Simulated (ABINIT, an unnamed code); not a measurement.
# Quasiparticle gap of CdCl2 (P-4m2) in ABINIT, part 2 of 3

Aim: the G0W0 gap of CdCl2 (P-4m2) on LDA, step by step.

ABINIT 10.8.3; LDA and many-body steps on it, plane waves. Known limits of the many-body steps: not at the basis limit; d shell near the gap, gap tends to lie low; no spin-orbit coupling; coarse k mesh.

So far. Step 2 (Ground state): The gap is direct, at Γ.

### Step 3. Bands along the symmetry lines

Level of this step: DFT, LDA, plane waves, norm-conserving pseudopotentials (ABINIT).

Levels along a band path, at the cheap level, show where the edges lie and whether the meshes to come will hold them.

Input file run.abi:

```
acell 3*1.0 Angstrom
rprim 
  4.077075690000 0.000000000000 0.000000000000
  0.000000000000 4.077075690000 0.000000000000
  0.000000000000 0.000000000000 5.346555530000
ntypat 2
znucl 48 17
natom 3
typat 1 2 2
xred 
  0.500000000000 0.500000000000 0.500000000000
  0.000000000000 0.500000000000 0.231148640000
  0.500000000000 0.000000000000 0.768851360000
pp_dirpath "pseudos"
pseudos "Cd.upf, Cl.upf"
ecut 47
iscf -2
irdden 1
kptopt 0
nkpt 75
kpt 
  0.00000000 0.00000000 0.00000000
  0.00000000 0.06250000 0.00000000
  0.00000000 0.12500000 0.00000000
  0.00000000 0.18750000 0.00000000
  0.00000000 0.25000000 0.00000000
  0.00000000 0.31250000 0.00000000
  0.00000000 0.37500000 0.00000000
  0.00000000 0.43750000 0.00000000
  0.00000000 0.50000000 0.00000000
  0.06250000 0.50000000 0.00000000
  0.12500000 0.50000000 0.00000000
  0.18750000 0.50000000 0.00000000
  0.25000000 0.50000000 0.00000000
  0.31250000 0.50000000 0.00000000
  0.37500000 0.50000000 0.00000000
  0.43750000 0.50000000 0.00000000
  0.50000000 0.50000000 0.00000000
  0.43750000 0.43750000 0.00000000
  0.37500000 0.37500000 0.00000000
  0.31250000 0.31250000 0.00000000
  0.25000000 0.25000000 0.00000000
  0.18750000 0.18750000 0.00000000
  0.12500000 0.12500000 0.00000000
  0.06250000 0.06250000 0.00000000
  0.00000000 0.00000000 0.00000000
  0.00000000 0.00000000 0.06250000
  0.00000000 0.00000000 0.12500000
  0.00000000 0.00000000 0.18750000
  0.00000000 0.00000000 0.25000000
  0.00000000 0.00000000 0.31250000
  0.00000000 0.00000000 0.37500000
  0.00000000 0.00000000 0.43750000
  0.00000000 0.00000000 0.50000000
  0.00000000 0.06250000 0.50000000
  0.00000000 0.12500000 0.50000000
  0.00000000 0.18750000 0.50000000
  0.00000000 0.25000000 0.50000000
  0.00000000 0.31250000 0.50000000
  0.00000000 0.37500000 0.50000000
  0.00000000 0.43750000 0.50000000
  0.00000000 0.50000000 0.50000000
  0.06250000 0.50000000 0.50000000
  0.12500000 0.50000000 0.50000000
  0.18750000 0.50000000 0.50000000
  0.25000000 0.50000000 0.50000000
  0.31250000 0.50000000 0.50000000
  0.37500000 0.50000000 0.50000000
  0.43750000 0.50000000 0.50000000
  0.50000000 0.50000000 0.50000000
  0.43750000 0.43750000 0.50000000
  0.37500000 0.37500000 0.50000000
  0.31250000 0.31250000 0.50000000
  0.25000000 0.25000000 0.50000000
  0.18750000 0.18750000 0.50000000
  0.12500000 0.12500000 0.50000000
  0.06250000 0.06250000 0.50000000
  0.00000000 0.00000000 0.50000000
  0.00000000 0.50000000 0.00000000
  0.00000000 0.50000000 0.06250000
  0.00000000 0.50000000 0.12500000
  0.00000000 0.50000000 0.18750000
  0.00000000 0.50000000 0.25000000
  0.00000000 0.50000000 0.31250000
  0.00000000 0.50000000 0.37500000
  0.00000000 0.50000000 0.43750000
  0.00000000 0.50000000 0.50000000
  0.50000000 0.50000000 0.00000000
  0.50000000 0.50000000 0.06250000
  0.50000000 0.50000000 0.12500000
  0.50000000 0.50000000 0.18750000
  0.50000000 0.50000000 0.25000000
  0.50000000 0.50000000 0.31250000
  0.50000000 0.50000000 0.37500000
  0.50000000 0.50000000 0.43750000
  0.50000000 0.50000000 0.50000000
istwfk *1
nband 24
nbdbuf 2
tolwfr 1e-08
nstep 40
prtwf 0
prtvol 0
indata_prefix "in"
outdata_prefix "out"
tmpdata_prefix "tmp"
```

The run is started by

```sh
$ OMP_NUM_THREADS=1 mpirun -n 4 abinit run.abi > log
```

Numbers of over 12 decimals in the logs are rounded to 6 here.

The program printed:

```text
.Version 10.8.3 of ABINIT. v10.8.2 released Aug 2026.

 Symmetries : space group P-4 m 2 (#115); Bravais tP (primitive tetrag.)
[... echo of the input left out ...]
== DATASET  1 ==================================================================
-   mpi_nproc: 4, omp_nthreads: 1 (-1 if OMP is not activated)

--- !DatasetInfo
iteration_state: {dtset: 1, }
dimensions: {natom: 3, nkpt: 75, mband: 24, nsppol: 1, nspinor: 1, nspden: 1, mpw: 9276, }
cutoff_energies: {ecut:  47.0, pawecutdg:  -1.0, }
electrons: {nelect:   3.40000000E+01, charge:   0.00000000E+00, occopt:   1.00000000E+00, tsmear:   1.00000000E-02, }

 Real(R)+Recip(G) space primitive vectors, cartesian coordinates (Bohr,Bohr^-1):
 R(1)=  7.7045564  0.0000000  0.0000000  G(1)=  0.1297933  0.0000000  0.0000000
 R(2)=  0.0000000  7.7045564  0.0000000  G(2)=  0.0000000  0.1297933  0.0000000
 R(3)=  0.0000000  0.0000000 10.1035257  G(3)=  0.0000000  0.0000000  0.0989754
 Unit cell volume ucvol=  5.9974720E+02 bohr^3
 Angles (23,13,12)=  9.00000000E+01  9.00000000E+01  9.00000000E+01 degrees

 getcut: wavevector=  0.0000  0.0000  0.0000  ngfft=  48  48  64
         ecut(hartree)=     47.000   => boxcut(ratio)=   2.01874

--- Pseudopotential description ------------------------------------------------
- Cd Generated using ONCVPSP code by D. R. Hamann
- 48.00000  20.00000  180309                  znucl, zion, pspdat
12 -1012 2 -1 1336                            pspcod,pspxc,lmax,lloc,mmax
     nproj     2     2     2
  pspatm : epsatm=   23.37058476
         --- l  ekb(1:nproj) -->
             0   94.865817    3.943170
             1    8.821348    1.309255
             2    2.251838   -0.763126
 pspatm: atomic psp has been read  and splines computed

- Cl Generated using ONCVPSP code by D. R. Hamann
- 17.00000   7.00000  180309                  znucl, zion, pspdat
12 -1012 2 -1 1016                            pspcod,pspxc,lmax,lloc,mmax
     nproj     2     2     2
  pspatm : epsatm=    8.88507506
         --- l  ekb(1:nproj) -->
[...]
pspatm: atomic psp has been read  and splines computed

--------------------------------------------------------------------------------

================================================================================
 prteigrs : about to open file out_EIG
 Non-SCF case, kpt    1 (  0.00000  0.00000  0.00000), residuals and eigenvalues=
  1.58E-09  1.78E-09  2.07E-09  8.46E-09  7.15E-09  9.54E-09  6.23E-09  9.05E-09
  9.03E-09  3.45E-09  2.26E-09  4.25E-09  3.99E-09  8.59E-09  1.81E-09  1.37E-09
  9.02E-09  7.83E-09  4.01E-09  4.85E-09  5.70E-09  4.00E-09  3.22E-08  1.80E-07
 -3.6780E+00 -2.2514E+00 -2.2505E+00 -2.2505E+00 -4.9035E-01 -4.7495E-01
 -2.4296E-01 -2.4296E-01 -2.3437E-01 -2.3127E-01 -2.2602E-01 -9.1284E-02
 -4.8824E-02 -4.8824E-02 -2.9712E-03  5.0863E-04  5.0863E-04  1.0011E-01
[...]
Non-SCF case, kpt    2 (  0.00000  0.06250  0.00000), residuals and eigenvalues=
[...]
Non-SCF case, kpt    3 (  0.00000  0.12500  0.00000), residuals and eigenvalues=
[...]
Non-SCF case, kpt   74 (  0.50000  0.50000  0.43750), residuals and eigenvalues=
[...]
Non-SCF case, kpt   75 (  0.50000  0.50000  0.50000), residuals and eigenvalues=
[...]
-8.0516E-02 -5.2180E-02 -5.2180E-02 -4.0798E-02 -2.5471E-02  2.1790E-01
  2.7062E-01  2.7062E-01  3.6080E-01  3.7373E-01  4.0874E-01  4.0929E-01

--- !ResultsGS
iteration_state: {dtset: 1, }
comment   : Summary of ground state results
lattice_vectors:
- [  7.7045564,   0.0000000,   0.0000000, ]
- [  0.0000000,   7.7045564,   0.0000000, ]
- [  0.0000000,   0.0000000,  10.1035257, ]
lattice_lengths: [   7.70456,    7.70456,   10.10353, ]
lattice_angles: [ 90.000,  90.000,  90.000, ] # degrees, (23, 13, 12)
lattice_volume:   5.9974720E+02
convergence: {deltae:  0.000E+00, res2:  0.000E+00, residm:  9.997E-09, diffor:  0.000E+00, }
etotal    :  -2.08188548E+02
entropy   :   0.00000000E+00
fermie    :   5.08637623E-04
cartesian_stress_tensor: null
pressure_GPa: null
xred      :
- [  5.0000E-01,   5.0000E-01,   5.0000E-01, Cd]
- [  0.0000E+00,   5.0000E-01,   2.3115E-01, Cl]
- [  5.0000E-01,   0.0000E+00,   7.6885E-01, Cl]
cartesian_forces: null
force_length_stats: {min: null, max: null, mean: null, }

 Integrated electronic density in atomic spheres:
 ------------------------------------------------
 Atom  Sphere_radius  Integrated_density
[...]
================================================================================

 ----iterations are completed or convergence reached----

 Mean square residual over all n,k,spin=   54.465E-10; max=  99.970E-10
 reduced coordinates (array xred) for    3 atoms
[...]
0.000000000000      0.500000000000      0.231148640000
       0.500000000000      0.000000000000      0.768851360000

 cartesian coordinates (angstrom) at end:
    1      2.038538     2.038538     2.673278
    2      0.000000     2.038538     1.235849
    3      2.038538     0.000000     4.110706
 length scales=  1.889726125908  1.889726125908  1.889726125908 bohr
              =  1.000000000000  1.000000000000  1.000000000000 angstroms
 prteigrs : about to open file out_EIG
 Eigenvalues (hartree) for nkpt=  75  k points:
 kpt#   1, nband= 24, wtk=  1.00000, kpt=  0.0000  0.0000  0.0000 (reduced coord)
[...]
kpt#   2, nband= 24, wtk=  1.00000, kpt=  0.0000  0.0625  0.0000 (reduced coord)
[...]
kpt#   3, nband= 24, wtk=  1.00000, kpt=  0.0000  0.1250  0.0000 (reduced coord)
[...]
kpt#  74, nband= 24, wtk=  1.00000, kpt=  0.5000  0.5000  0.4375 (reduced coord)
[...]
kpt#  75, nband= 24, wtk=  1.00000, kpt=  0.5000  0.5000  0.5000 (reduced coord)
[...]
-0.22859   -0.22348   -0.22348   -0.12503   -0.08052   -0.05218   -0.05218   -0.04080
  -0.02547    0.21790    0.27062    0.27062    0.36080    0.37373    0.40874    0.40929

== END DATASET(S) ==============================================================
================================================================================

 -outvars: echo values of variables after computation  --------
            nband          24
             nkpt          75
          spgroup         115
 [... the other variables as echoed above ...]

 Calculation completed.
```

Hardware: 4 MPI ranks of Arm Neoverse V1, shared host.

This step gave:

| Item | Value |
| --- | --- |
| gap | 2.710 eV |
| k of the valence top | 0, 0, 0 |
| k of the conduction bottom | 0, 0, 0 |
| least direct gap | 2.710 eV |

The gap is 2.710 eV, as in the run before at this level.

Electronic bands along the path, in eV, zero at the top of the highest filled band:

```csv
point,band 14,band 15,band 16,band 17,band 18,band 19,band 20,band 21
Γ,-1.34,-0.09,0.00,0.00,2.71,5.74,7.95,9.34
X,-1.07,-1.07,-0.90,-0.22,4.74,7.14,7.69,9.43
M,-1.30,-1.20,-1.20,-0.45,5.42,5.99,5.99,9.16
Γ,-1.34,-0.09,0.00,0.00,2.71,5.74,7.95,9.34
Z,-1.04,-0.85,-0.33,-0.33,4.19,5.62,8.94,9.37
R,-0.84,-0.42,-0.27,-0.22,4.03,7.10,8.27,8.58
A,-1.43,-1.43,-1.12,-0.71,5.92,7.35,7.35,9.80
Z,-1.04,-0.85,-0.33,-0.33,4.19,5.62,8.94,9.37
jump to X,-1.07,-1.07,-0.90,-0.22,4.74,7.14,7.69,9.43
R,-0.84,-0.42,-0.27,-0.22,4.03,7.10,8.27,8.58
jump to M,-1.30,-1.20,-1.20,-0.45,5.42,5.99,5.99,9.16
A,-1.43,-1.43,-1.12,-0.71,5.92,7.35,7.35,9.80
```

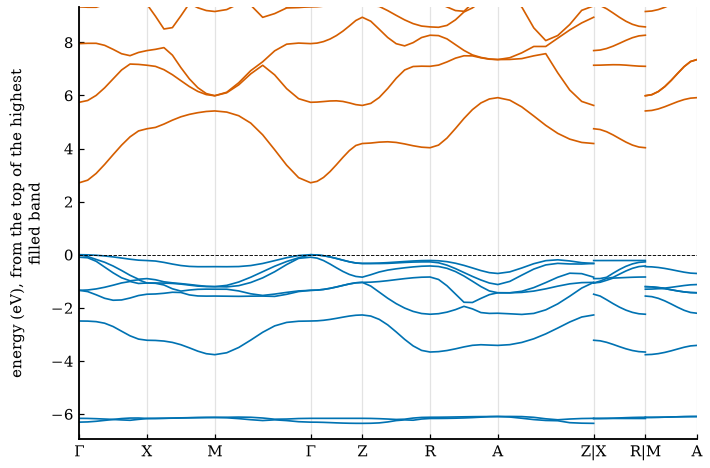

Electronic bands along the path; lines of filled and empty bands in two colours.

### Step 4. Empty states on the mesh, 2×2×2 mesh, 66 bands

The sums over transitions need many empty states on a uniform mesh; this step solves for them.

Input file run.abi:

```
acell 3*1.0 Angstrom
rprim 
  4.077075690000 0.000000000000 0.000000000000
  0.000000000000 4.077075690000 0.000000000000
  0.000000000000 0.000000000000 5.346555530000
ntypat 2
znucl 48 17
natom 3
typat 1 2 2
xred 
  0.500000000000 0.500000000000 0.500000000000
  0.000000000000 0.500000000000 0.231148640000
  0.500000000000 0.000000000000 0.768851360000
pp_dirpath "pseudos"
pseudos "Cd.upf, Cl.upf"
ecut 47
ngkpt 2 2 2
nshiftk 1
shiftk 0 0 0
kptopt 1
chksymbreak 0
iscf -2
irdden 1
istwfk *1
nband 66
nbdbuf 6
tolwfr 1e-09
nstep 60
prtvol 0
indata_prefix "in"
outdata_prefix "out"
tmpdata_prefix "tmp"
```

The program printed:

```text
.Version 10.8.3 of ABINIT. v10.8.2 released Aug 2026.

 Symmetries : space group P-4 m 2 (#115); Bravais tP (primitive tetrag.)
[... echo of the input left out ...]
== DATASET  1 ==================================================================
-   mpi_nproc: 4, omp_nthreads: 1 (-1 if OMP is not activated)

--- !DatasetInfo
iteration_state: {dtset: 1, }
dimensions: {natom: 3, nkpt: 6, mband: 66, nsppol: 1, nspinor: 1, nspden: 1, mpw: 9248, }
cutoff_energies: {ecut:  47.0, pawecutdg:  -1.0, }
electrons: {nelect:   3.40000000E+01, charge:   0.00000000E+00, occopt:   1.00000000E+00, tsmear:   1.00000000E-02, }

 Real(R)+Recip(G) space primitive vectors, cartesian coordinates (Bohr,Bohr^-1):
 R(1)=  7.7045564  0.0000000  0.0000000  G(1)=  0.1297933  0.0000000  0.0000000
 R(2)=  0.0000000  7.7045564  0.0000000  G(2)=  0.0000000  0.1297933  0.0000000
 R(3)=  0.0000000  0.0000000 10.1035257  G(3)=  0.0000000  0.0000000  0.0989754
 Unit cell volume ucvol=  5.9974720E+02 bohr^3
 Angles (23,13,12)=  9.00000000E+01  9.00000000E+01  9.00000000E+01 degrees

 getcut: wavevector=  0.0000  0.0000  0.0000  ngfft=  48  48  64
         ecut(hartree)=     47.000   => boxcut(ratio)=   2.01874

--- Pseudopotential description ------------------------------------------------
- Cd Generated using ONCVPSP code by D. R. Hamann
- 48.00000  20.00000  180309                  znucl, zion, pspdat
12 -1012 2 -1 1336                            pspcod,pspxc,lmax,lloc,mmax
     nproj     2     2     2
  pspatm : epsatm=   23.37058476
         --- l  ekb(1:nproj) -->
             0   94.865817    3.943170
             1    8.821348    1.309255
             2    2.251838   -0.763126
 pspatm: atomic psp has been read  and splines computed

- Cl Generated using ONCVPSP code by D. R. Hamann
- 17.00000   7.00000  180309                  znucl, zion, pspdat
12 -1012 2 -1 1016                            pspcod,pspxc,lmax,lloc,mmax
     nproj     2     2     2
  pspatm : epsatm=    8.88507506
         --- l  ekb(1:nproj) -->
[...]
pspatm: atomic psp has been read  and splines computed

--------------------------------------------------------------------------------

================================================================================
 prteigrs : about to open file out_EIG
 Non-SCF case, kpt    1 (  0.00000  0.00000  0.00000), residuals and eigenvalues=
  5.25E-10  2.00E-10  1.77E-10  4.00E-10  9.60E-10  1.39E-10  5.03E-11  4.50E-10
  4.61E-10  5.27E-10  9.19E-10  7.42E-10  1.58E-10  5.02E-10  7.08E-10  3.41E-10
  4.80E-10  2.87E-10  1.71E-10  1.93E-10  2.74E-10  3.94E-10  6.36E-10  3.56E-10
[...]
2.84E-04  5.73E-04
 -3.6780E+00 -2.2514E+00 -2.2505E+00 -2.2505E+00 -4.9035E-01 -4.7495E-01
 -2.4296E-01 -2.4296E-01 -2.3437E-01 -2.3127E-01 -2.2602E-01 -9.1284E-02
 -4.8824E-02 -4.8824E-02 -2.9712E-03  5.0863E-04  5.0863E-04  1.0011E-01
[...]
1.1201E+00  1.1201E+00  1.1326E+00  1.1922E+00  1.2027E+00  1.2248E+00
  1.2248E+00  1.3181E+00  1.3193E+00  1.3428E+00  1.3429E+00  1.4254E+00
 prteigrs : prtvol=0 or 1, do not print more k-points.

--- !ResultsGS
iteration_state: {dtset: 1, }
comment   : Summary of ground state results
lattice_vectors:
- [  7.7045564,   0.0000000,   0.0000000, ]
- [  0.0000000,   7.7045564,   0.0000000, ]
- [  0.0000000,   0.0000000,  10.1035257, ]
lattice_lengths: [   7.70456,    7.70456,   10.10353, ]
lattice_angles: [ 90.000,  90.000,  90.000, ] # degrees, (23, 13, 12)
lattice_volume:   5.9974720E+02
convergence: {deltae:  0.000E+00, res2:  0.000E+00, residm:  9.957E-10, diffor:  0.000E+00, }
etotal    :  -2.08188548E+02
entropy   :   0.00000000E+00
fermie    :   5.08637623E-04
cartesian_stress_tensor: null
pressure_GPa: null
xred      :
- [  5.0000E-01,   5.0000E-01,   5.0000E-01, Cd]
- [  0.0000E+00,   5.0000E-01,   2.3115E-01, Cl]
- [  5.0000E-01,   0.0000E+00,   7.6885E-01, Cl]
cartesian_forces: null
force_length_stats: {min: null, max: null, mean: null, }

 Integrated electronic density in atomic spheres:
 ------------------------------------------------
 Atom  Sphere_radius  Integrated_density
[...]
================================================================================

 ----iterations are completed or convergence reached----

 Mean square residual over all n,k,spin=   48.129E-11; max=  99.572E-11
 reduced coordinates (array xred) for    3 atoms
[...]
0.000000000000      0.500000000000      0.231148640000
       0.500000000000      0.000000000000      0.768851360000

 cartesian coordinates (angstrom) at end:
    1      2.038538     2.038538     2.673278
    2      0.000000     2.038538     1.235849
    3      2.038538     0.000000     4.110706
 length scales=  1.889726125908  1.889726125908  1.889726125908 bohr
              =  1.000000000000  1.000000000000  1.000000000000 angstroms
 prteigrs : about to open file out_EIG
 Eigenvalues (hartree) for nkpt=   6  k points:
 kpt#   1, nband= 66, wtk=  0.12500, kpt=  0.0000  0.0000  0.0000 (reduced coord)
[...]
1.01652    1.01652    1.01738    1.08926    1.09628    1.11460    1.12012    1.12012
   1.13260    1.19220    1.20274    1.22483    1.22483    1.31812    1.31933    1.34284
   1.34287    1.42541
 prteigrs : prtvol=0 or 1, do not print more k-points.

== END DATASET(S) ==============================================================
================================================================================

 -outvars: echo values of variables after computation  --------
            nband          66
             nkpt           6
          spgroup         115
 [... the other variables as echoed above ...]

 Calculation completed.
```

Hardware: 4 MPI ranks.

Numbers from this step:

```
gap                                                           : 2.710 eV
k of the valence top                                          : 0, 0, 0
k of the conduction bottom                                    : 0, 0, 0
least direct gap                                              : 2.710 eV
k points computed                                             : 6
lowest point of the top converged band, above the valence top : 33.00 eV
```

On this mesh the gap is 2.710 eV.

(Continued in part 3 of 3.)

[Paths, hosts, dates, memory and timing lines, banners, echoed tables and standing remarks are left out of the program output.]

[Logs are printed without paths, hosts, clocks, repeated set-up lines and the standing remarks that a program may print on its own settings, such as how far it seeks lower states.]

[Runs of the session that timed out or met a known fault of the program may be left out.]

[Hosts, paths, dates, database ids (printed as entryN), source tags and the programs' standing remarks are cut or masked in the printed files.]

[G0W0 gaps are taken among the corrected bands and points alone; a level outside them can change the order at an edge.]

[Where the unnamed code stands beside ABINIT at settings called matched, ABINIT's density can come from a denser mesh and the files from another edition; pairs whose starting gaps differed by over 0.03 eV were left out, so agreement reads better than it is.]
